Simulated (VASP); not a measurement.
# FeGe: structure and properties in VASP, part 2 of 12

Aim: relax FeGe with PBEsol + U, compute its properties on that cell and hold them against experiment. The start is a computed cell from the Materials Project.

VASP 6.6.1, plane waves and PAW; the level of theory is named at each step.

So far: Starting point; Magnetic order: ferromagnetic.

**2. Magnetic order: ferromagnetic (continued)**

Level of this step: PBEsol, DFT+U (Fe d 4 eV), spin-polarised from a ferromagnetic start; plane waves and PAW (Fe, Ge_d) (VASP).

Parts of OUTCAR (step 2):

```text
ion  position               nearest neighbor table
   1  0.500  0.000  0.000-   2 2.50   3 2.50   2 2.50   3 2.50   4 2.50   4 2.50   6 2.51   5 2.51
                             6 2.51   5 2.51
   2  0.500  0.500  0.000-   1 2.50   4 2.50   1 2.50   4 2.50   3 2.50   3 2.50   6 2.51   5 2.51
                             6 2.51   5 2.51
   3  0.000  0.500  0.000-   1 2.50   4 2.50   4 2.50   1 2.50   2 2.50   2 2.50   6 2.51   5 2.51
                             6 2.51   5 2.51
   4  0.000  0.000  0.000-   2 2.50   3 2.50   3 2.50   2 2.50   1 2.50   1 2.50
   5  0.333  0.667  0.500-   1 2.51   1 2.51   3 2.51   3 2.51   2 2.51   2 2.51   6 2.89   6 2.89
                             6 2.89
   6  0.667  0.333  0.500-   1 2.51   1 2.51   3 2.51   3 2.51   2 2.51   2 2.51   5 2.89   5 2.89
                             5 2.89

  LATTYP: Found a hexagonal cell.
 ALAT       =     4.9976023358
 C/A-ratio  =     0.8235471879

 Subroutine GETGRP returns: Found 24 space group operations
 (whereof 24 operations were pure point group operations)

The static configuration has the point symmetry D_6h.

 Found     20 irreducible k-points:

   k-points           NKPTS =     20   k-points in BZ     NKDIM =     20   number of bands    NBANDS=     49

   dimension x,y,z NGX =    36 NGY =   36 NGZ =   28
   dimension x,y,z NGXF=    72 NGYF=   72 NGZF=   56

   ENCUT  =  410.0 eV  30.13 Ry    5.49 a.u.   8.25  8.25  6.80*2*pi/ulx,y,z

   NELECT =      66.0000    total number of electrons

 k-points in reciprocal lattice and weights: Automatic mesh
   0.00000000  0.00000000  0.00000000       0.007
   0.20000000 -0.00000000  0.00000000       0.040
   0.40000000  0.00000000  0.00000000       0.040
   0.20000000  0.20000000  0.00000000       0.040
   0.40000000  0.20000000  0.00000000       0.040
   0.00000000  0.00000000  0.16666667       0.013
   0.20000000 -0.00000000  0.16666667       0.080
   0.40000000  0.00000000  0.16666667       0.080
   0.20000000  0.20000000  0.16666667       0.080
[...]
0.20000000  0.20000000  0.50000000       0.040
   0.40000000  0.20000000  0.50000000       0.040

atom =   1  type =  1  l = 2

 onsite density matrix

spin component  1

  0.9272 -0.0000  0.0000  0.0000  0.0000
 -0.0000  0.9253  0.0000  0.0000  0.0000
  0.0000  0.0000  0.9079 -0.0000  0.0101
  0.0000  0.0000 -0.0000  0.9351  0.0000
  0.0000  0.0000  0.0101  0.0000  0.9277

spin component  2

  0.5663  0.0000 -0.0000 -0.0000 -0.0000
  0.0000  0.1840 -0.0000 -0.0000 -0.0000
 -0.0000 -0.0000  0.6322  0.0000  0.0682
 -0.0000 -0.0000  0.0000  0.1539 -0.0000
 -0.0000 -0.0000  0.0682 -0.0000  0.2305

 occupancies and eigenvectors

  o =  0.1539  v =  0.0000  0.0000  0.0000  0.0000  0.0000 -0.0000 -0.0000  0.0000 -1.0000  0.0000      0.0000  0.0000  0.0000  0.0000  0.0000  0.0000  0.0000  0.0000  0.0000  0.0000
  o =  0.1840  v =  0.0000  0.0000  0.0000  0.0000  0.0000 -0.0000  1.0000 -0.0000 -0.0000  0.0000      0.0000  0.0000  0.0000  0.0000  0.0000  0.0000  0.0000  0.0000  0.0000  0.0000
  o =  0.2193  v =  0.0000  0.0000  0.0000  0.0000  0.0000  0.0000 -0.0000 -0.1629  0.0000  0.9866      0.0000  0.0000  0.0000  0.0000  0.0000  0.0000  0.0000  0.0000  0.0000  0.0000
  o =  0.5663  v =  0.0000  0.0000  0.0000  0.0000  0.0000  1.0000  0.0000 -0.0000 -0.0000 -0.0000      0.0000  0.0000  0.0000  0.0000  0.0000  0.0000  0.0000  0.0000  0.0000  0.0000
  o =  0.6434  v =  0.0000  0.0000  0.0000  0.0000  0.0000  0.0000 -0.0000  0.9866  0.0000  0.1629      0.0000  0.0000  0.0000  0.0000  0.0000  0.0000  0.0000  0.0000  0.0000  0.0000
  o =  0.9037  v =  0.0000  0.0000  0.9218 -0.0000 -0.3878  0.0000  0.0000  0.0000  0.0000  0.0000      0.0000  0.0000  0.0000  0.0000  0.0000  0.0000  0.0000  0.0000  0.0000  0.0000
  o =  0.9253  v =  0.0000  1.0000  0.0000 -0.0000  0.0000  0.0000  0.0000  0.0000  0.0000  0.0000      0.0000  0.0000  0.0000  0.0000  0.0000  0.0000  0.0000  0.0000  0.0000  0.0000
  o =  0.9272  v =  1.0000  0.0000  0.0000  0.0000  0.0000  0.0000  0.0000  0.0000  0.0000  0.0000      0.0000  0.0000  0.0000  0.0000  0.0000  0.0000  0.0000  0.0000  0.0000  0.0000
  o =  0.9319  v =  0.0000  0.0000 -0.3878 -0.0000 -0.9218  0.0000  0.0000  0.0000  0.0000  0.0000      0.0000  0.0000  0.0000  0.0000  0.0000  0.0000  0.0000  0.0000  0.0000  0.0000
  o =  0.9351  v =  0.0000 -0.0000  0.0000 -1.0000  0.0000  0.0000  0.0000  0.0000  0.0000  0.0000      0.0000  0.0000  0.0000  0.0000  0.0000  0.0000  0.0000  0.0000  0.0000  0.0000

atom =   2  type =  1  l = 2

 onsite density matrix

spin component  1

  0.9276  0.0000  0.0088 -0.0000 -0.0002
  0.0000  0.9326  0.0000  0.0042  0.0000
  0.0088  0.0000  0.9079  0.0000 -0.0051
 -0.0000  0.0042  0.0000  0.9277 -0.0000
 -0.0002  0.0000 -0.0051 -0.0000  0.9273

spin component  2

  0.3145 -0.0000  0.0590  0.0000  0.1454
 -0.0000  0.1614 -0.0000 -0.0130  0.0000
  0.0590 -0.0000  0.6322 -0.0000 -0.0341
  0.0000 -0.0130 -0.0000  0.1765  0.0000
  0.1454  0.0000 -0.0341  0.0000  0.4823

 occupancies and eigenvectors

  o =  0.1539  v =  0.0000  0.0000  0.0000  0.0000  0.0000  0.0000  0.8660 -0.0000  0.5000 -0.0000      0.0000  0.0000  0.0000  0.0000  0.0000  0.0000  0.0000  0.0000  0.0000  0.0000
  o =  0.1840  v =  0.0000  0.0000  0.0000  0.0000  0.0000 -0.0000 -0.5000  0.0000  0.8660  0.0000      0.0000  0.0000  0.0000  0.0000  0.0000  0.0000  0.0000  0.0000  0.0000  0.0000
  o =  0.2193  v =  0.0000  0.0000  0.0000  0.0000  0.0000 -0.8545  0.0000  0.1629 -0.0000  0.4933      0.0000  0.0000  0.0000  0.0000  0.0000  0.0000  0.0000  0.0000  0.0000  0.0000
  o =  0.5663  v =  0.0000  0.0000  0.0000  0.0000  0.0000 -0.5000 -0.0000 -0.0000 -0.0000 -0.8660      0.0000  0.0000  0.0000  0.0000  0.0000  0.0000  0.0000  0.0000  0.0000  0.0000
  o =  0.6434  v =  0.0000  0.0000  0.0000  0.0000  0.0000  0.1411  0.0000  0.9866 -0.0000 -0.0814      0.0000  0.0000  0.0000  0.0000  0.0000  0.0000  0.0000  0.0000  0.0000  0.0000
  o =  0.9037  v =  0.3358  0.0000 -0.9218  0.0000 -0.1939  0.0000  0.0000  0.0000  0.0000  0.0000      0.0000  0.0000  0.0000  0.0000  0.0000  0.0000  0.0000  0.0000  0.0000  0.0000
  o =  0.9253  v = -0.0000  0.5000  0.0000 -0.8660 -0.0000  0.0000  0.0000  0.0000  0.0000  0.0000      0.0000  0.0000  0.0000  0.0000  0.0000  0.0000  0.0000  0.0000  0.0000  0.0000
  o =  0.9272  v = -0.5000 -0.0000  0.0000  0.0000 -0.8660  0.0000  0.0000  0.0000  0.0000  0.0000      0.0000  0.0000  0.0000  0.0000  0.0000  0.0000  0.0000  0.0000  0.0000  0.0000
  o =  0.9319  v =  0.7983  0.0000  0.3878  0.0000 -0.4609  0.0000  0.0000  0.0000  0.0000  0.0000      0.0000  0.0000  0.0000  0.0000  0.0000  0.0000  0.0000  0.0000  0.0000  0.0000
  o =  0.9351  v =  0.0000 -0.8660  0.0000 -0.5000 -0.0000  0.0000  0.0000  0.0000  0.0000  0.0000      0.0000  0.0000  0.0000  0.0000  0.0000  0.0000  0.0000  0.0000  0.0000  0.0000

atom =   3  type =  1  l = 2

 onsite density matrix

spin component  1

  0.9276 -0.0000 -0.0088 -0.0000  0.0002
 -0.0000  0.9326 -0.0000 -0.0042  0.0000
 -0.0088 -0.0000  0.9079 -0.0000 -0.0051
 -0.0000 -0.0042 -0.0000  0.9277  0.0000
  0.0002  0.0000 -0.0051  0.0000  0.9273

spin component  2

  0.3145  0.0000 -0.0590  0.0000 -0.1454
  0.0000  0.1614  0.0000  0.0130 -0.0000
 -0.0590  0.0000  0.6322 -0.0000 -0.0341
  0.0000  0.0130 -0.0000  0.1765  0.0000
 -0.1454 -0.0000 -0.0341  0.0000  0.4823

 occupancies and eigenvectors

  o =  0.1539  v =  0.0000  0.0000  0.0000  0.0000  0.0000  0.0000  0.8660  0.0000 -0.5000  0.0000      0.0000  0.0000  0.0000  0.0000  0.0000  0.0000  0.0000  0.0000  0.0000  0.0000
  o =  0.1840  v =  0.0000  0.0000  0.0000  0.0000  0.0000  0.0000  0.5000  0.0000  0.8660  0.0000      0.0000  0.0000  0.0000  0.0000  0.0000  0.0000  0.0000  0.0000  0.0000  0.0000
  o =  0.2193  v =  0.0000  0.0000  0.0000  0.0000  0.0000 -0.8545  0.0000 -0.1629 -0.0000 -0.4933      0.0000  0.0000  0.0000  0.0000  0.0000  0.0000  0.0000  0.0000  0.0000  0.0000
  o =  0.5663  v =  0.0000  0.0000  0.0000  0.0000  0.0000 -0.5000 -0.0000  0.0000 -0.0000  0.8660      0.0000  0.0000  0.0000  0.0000  0.0000  0.0000  0.0000  0.0000  0.0000  0.0000
  o =  0.6434  v =  0.0000  0.0000  0.0000  0.0000  0.0000  0.1411  0.0000 -0.9866  0.0000  0.0814      0.0000  0.0000  0.0000  0.0000  0.0000  0.0000  0.0000  0.0000  0.0000  0.0000
  o =  0.9037  v =  0.3358 -0.0000  0.9218 -0.0000  0.1939  0.0000  0.0000  0.0000  0.0000  0.0000      0.0000  0.0000  0.0000  0.0000  0.0000  0.0000  0.0000  0.0000  0.0000  0.0000
  o =  0.9253  v =  0.0000  0.5000  0.0000  0.8660 -0.0000  0.0000  0.0000  0.0000  0.0000  0.0000      0.0000  0.0000  0.0000  0.0000  0.0000  0.0000  0.0000  0.0000  0.0000  0.0000
  o =  0.9272  v =  0.5000 -0.0000  0.0000 -0.0000 -0.8660  0.0000  0.0000  0.0000  0.0000  0.0000      0.0000  0.0000  0.0000  0.0000  0.0000  0.0000  0.0000  0.0000  0.0000  0.0000
  o =  0.9319  v = -0.7983 -0.0000  0.3878  0.0000 -0.4609  0.0000  0.0000  0.0000  0.0000  0.0000      0.0000  0.0000  0.0000  0.0000  0.0000  0.0000  0.0000  0.0000  0.0000  0.0000
  o =  0.9351  v = -0.0000  0.8660  0.0000 -0.5000  0.0000  0.0000  0.0000  0.0000  0.0000  0.0000      0.0000  0.0000  0.0000  0.0000  0.0000  0.0000  0.0000  0.0000  0.0000  0.0000

 average (electrostatic) potential at core
       1 -42.7542       2 -42.7542       3 -42.7542       4 -72.1999       5 -72.3117
       6 -72.3117

 E-fermi :   6.6793

 spin component 1
 k-point     1 :       0.0000    0.0000    0.0000
  band No.  band energies     occupation
    ...
     34       3.6254      1.00000
     35       4.3108      1.00000
     36       4.5920      1.00000
     37       6.2417      1.00000
     38       6.2417      1.00000
     39       9.0916      0.00000
     40       9.5345      0.00000
     41      10.8499      0.00000
     42      10.8500      0.00000
     43      11.5072      0.00000
    ...

 k-point     2 :       0.2000   -0.0000    0.0000
  band No.  band energies     occupation
    ...
     32       3.0886      1.00000
     33       3.4213      1.00000
     34       4.2986      1.00000
     35       4.7644      1.00000
     36       5.5632      1.00000
     37       6.7931      0.00064
     38       7.1992      0.00000
     39       9.2473      0.00000
     40       9.6072      0.00000
     41       9.8222      0.00000
    ...

 k-point     3 :       0.4000    0.0000    0.0000
  band No.  band energies     occupation
    ...
     32       2.9063      1.00000
     33       3.0265      1.00000
     34       5.0220      1.00000
     35       5.6687      1.00000
     36       6.5126      1.00000
     37       7.7507      0.00000
     38       7.7851      0.00000
     39       8.3179      0.00000
     40       9.3244      0.00000
     41       9.6606      0.00000
    ...

 k-point     4 :       0.2000    0.2000    0.0000
  band No.  band energies     occupation
    ...
     32       3.0438      1.00000
     33       3.2036      1.00000
     34       5.2356      1.00000
     35       5.3174      1.00000
     36       5.6776      1.00000
     37       7.6786      0.00000
     38       8.6934      0.00000
     39       8.7364      0.00000
     40       8.7796      0.00000
     41       8.8164      0.00000
    ...

 k-point     5 :       0.4000    0.2000    0.0000
  band No.  band energies     occupation
    ...
     32       2.8367      1.00000
     33       3.1908      1.00000
     34       5.4362      1.00000
     35       6.4936      1.00000
     36       6.4949      1.00000
     37       7.0328      0.00000
     38       7.3295      0.00000
     39       8.6302      0.00000
     40       8.7148      0.00000
     41       8.8572      0.00000
    ...

 k-point     6 :       0.0000    0.0000    0.1667
  band No.  band energies     occupation
    ...
     34       3.8875      1.00000
     35       4.3109      1.00000
     36       5.1274      1.00000
     37       5.9011      1.00000
     38       5.9011      1.00000
     39       8.6745      0.00000
     40       9.0069      0.00000
     41      10.2911      0.00000
     42      10.3009      0.00000
     43      10.3009      0.00000
    ...

  Total        2.4133563      2.4133563      2.7804057      0.0000000      0.0000000      0.0000000
  in kB       43.4337996     43.4337996     50.0396821      0.0000000      0.0000000      0.0000000
  external PRESSURE =      45.6357605 kB  Pullay stress =       0.0000000 kB

  energy-cutoff  :      410.00
  volume of cell :       89.02
      direct lattice vectors                 reciprocal lattice vectors
     4.997602336  0.000000000  0.000000000     0.200095953  0.115525452  0.000000000
    -2.498801168  4.328050581  0.000000000     0.000000000  0.231050904  0.000000000
     0.000000000  0.000000000  4.115761350     0.000000000  0.000000000  0.242968412

 POSITION                                       TOTAL-FORCE (eV/Angst)
 -----------------------------------------------------------------------------------
      2.49880      0.00000      0.00000         0.000000      0.000000      0.000000
      1.24940      2.16403      0.00000         0.000000      0.000000      0.000000
     -1.24940      2.16403      0.00000         0.000000      0.000000      0.000000
      0.00000      0.00000      0.00000         0.000000      0.000000      0.000000
     -0.00000      2.88537      2.05788        -0.000000     -0.000000     -0.000000
      2.49880      1.44268      2.05788         0.000000      0.000000      0.000000
 -----------------------------------------------------------------------------------
    total drift:                                0.000000      0.000000      0.000000

  FREE ENERGIE OF THE ION-ELECTRON SYSTEM (eV)
  ---------------------------------------------------
  free  energy   TOTEN  =       -32.8108068878 eV

  energy  without entropy=      -32.8085306019  energy(sigma->0) =      -32.80966874

 total charge
# of ion       s       p       d       tot
------------------------------------------
    1        0.440   0.567   6.359   7.366
    2        0.440   0.567   6.359   7.366
    3        0.440   0.567   6.359   7.366
    4        1.172   1.178  10.034  12.384
    5        1.156   1.183  10.058  12.396
    6        1.156   1.183  10.058  12.396
--------------------------------------------------
tot          4.803   5.245  49.227  59.275

 magnetization (x)
# of ion       s       p       d       tot
------------------------------------------
    1        0.007  -0.002   2.855   2.859
    2        0.007  -0.002   2.855   2.859
    3        0.007  -0.002   2.855   2.859
    4        0.018  -0.147   0.003  -0.127
    5        0.013  -0.059  -0.000  -0.046
    6        0.013  -0.059  -0.000  -0.046
--------------------------------------------------
tot          0.065  -0.272   8.567   8.360

[... 6 further parts left out ...]
```

The k-mesh is coarse for a metal. A U on the itinerant d states of such a compound is hard to justify; it moves the bands at the Fermi level and favours large moments. The PAW data sets were made with PBE, which is usual practice but a small mismatch for other functionals. At this level the cell is under a pressure of 4.6 GPa, so at these settings it is away from equilibrium.

Numbers from this step:

* SCF cycles: 19
* electrons: 66
* bands: 49
* irreducible k-points: 20
* symmetry operations: 24
* free energy (TOTEN): -32.81 eV
* energy at zero smearing: -32.81 eV
* Fermi energy: 6.679 eV
* pressure: 4.564 GPa
* moment of the cell, from the last line of the log: 8.217 μB
* metallic: yes

Spin moment in the PAW sphere by atom:

```tsv
atom	spin moment in the PAW sphere (μB)
Fe1	2.86
Fe2	2.86
Fe3	2.86
Ge4	-0.13
Ge5	-0.05
Ge6	-0.05
```

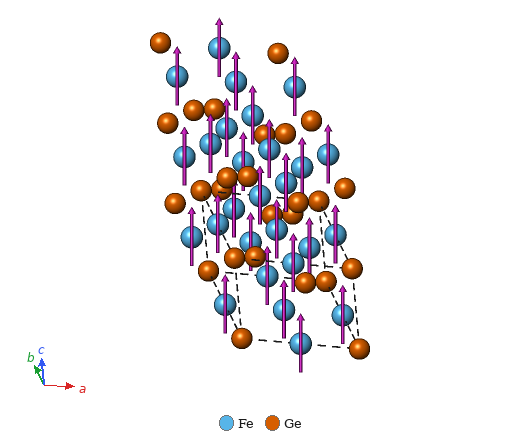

Spin moment in the PAW sphere as arrows, the longest 2.86 μB. Up and down stand for the sign. Arrows give size and sign along the axis of quantisation, drawn up and down the page. 1×2×2 cells are drawn. Some periodic images of atoms are drawn too.

The run ends ferromagnetic with a largest moment of 2.86 μB, and the mesh shows no gap.

Measured cost of this study's runs, whether or not they are used above (VASP, PBEsol+U, spin-polarised, FeGe, cutoff 410 eV), all on 8 MPI ranks of AMD EPYC 9R45 (Zen 5), shared host:

| run | atoms | k-mesh | runs | wall time |
| --- | --- | --- | --- | --- |
| SCF | 6 | 5×5×6 | 2 | 24 to 42 s each |
| SCF | 12 | 5×5×3 | 1 | 60 s |
| SCF | 12 | 5×5×5 | 1 | 4.4 min |
| cell relaxation | 6 | 5×5×5 | 2 | 45 to 51 s each |
| SCF | 6 | 5×5×5 | 1 | 42 s |
| SCF and bands | 6 | 5×5×5 | 1 | 1.8 min |
| SCF and DOS | 6 | 7×7×7 | 1 | 39 s |
| finite displacements | 6 | 7×7×7 | 1 | 8.6 min |

[end of part 2 of 12]

[Lines on the potential files, build, host, timing and source positions are cut from VASP's logs without a mark.]

[Logs are printed without paths, hosts, clocks, repeated set-up lines and the standing remarks that a program may print on its own settings, such as how far it seeks lower states.]

[Hosts, paths, dates, database ids (printed as entryN), source tags and the programs' standing remarks are cut or masked in the printed files.]

[A measured line is paired with the nearest computed mode of its activity, which favours agreement.]

[In band tables of VASP the shares of atoms and orbitals are scaled to a sum of 1 inside the atoms' spheres.]
